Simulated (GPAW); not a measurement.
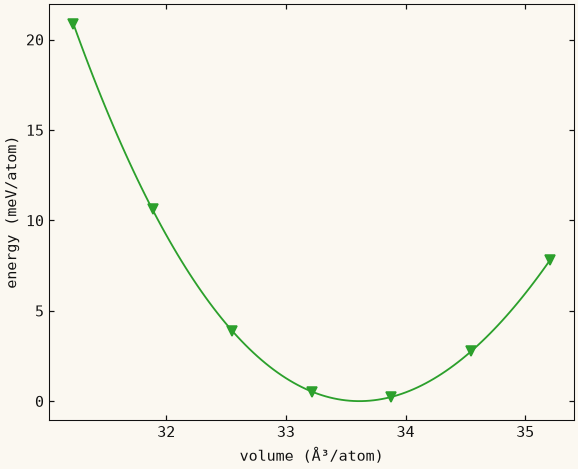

Plotted: energy against volume for Gd, space group Im-3m (No. 229).

Starting cell:
```yaml
crystal:
  lattice:
    - [3.50740, 0.00000, 0.00000]
    - [-1.16913, 3.30681, 0.00000]
    - [-1.16913, -1.65341, 2.86378]
  atoms:
    - { symbol: Gd, position: [0.00000, 0.00000, 0.00000] }
```

Computed with GPAW 26.7.0: PAW DFT in plane waves, on a grid or in atomic orbitals, collinear spins; energies at scaled volumes of the given cell, shape and fractions fixed, counted from the fit's minimum, third-order Birch-Murnaghan fit. Level: r2SCAN, collinear spin.

```tsv
setting	value
k mesh	8×8×8
occupations	Fermi–Dirac
smearing width	0.05 eV
potentials	GPAW PAW data sets (gpaw data 1.2.1)
wave cutoff	800 eV
program settings	basis pw
```

From this curve and the settings, what does the calculation give for the pressure and cell moment at the same points?

The pressure falls from 2.84 GPa at volume 31.22 Å³/atom to −1.55 GPa at 35.21 Å³/atom, and changes sign near 33.55 Å³/atom. The cell moment rises from 7.92 μB at volume 31.22 Å³/atom to 8.00 μB at 35.21 Å³/atom.

```
volume (Å³/atom)  pressure (GPa)  cell moment (μB)
           31.22            2.84              7.92
           31.89            1.97              7.94
           32.55            1.13              7.96
           33.22            0.36              7.97
           33.88           -0.35              7.98
           34.54           -0.99              7.99
           35.21           -1.55              8.00
```

Keep in mind: compensation charges of f shells cut short; the fit and the printed pressures don't fully agree, or the minimum lies near the end of the range.

The r2SCAN equation of state behind this took 9.7 min on one thread of AMD EPYC 9R45 (Zen 5). The host was shared with other jobs.
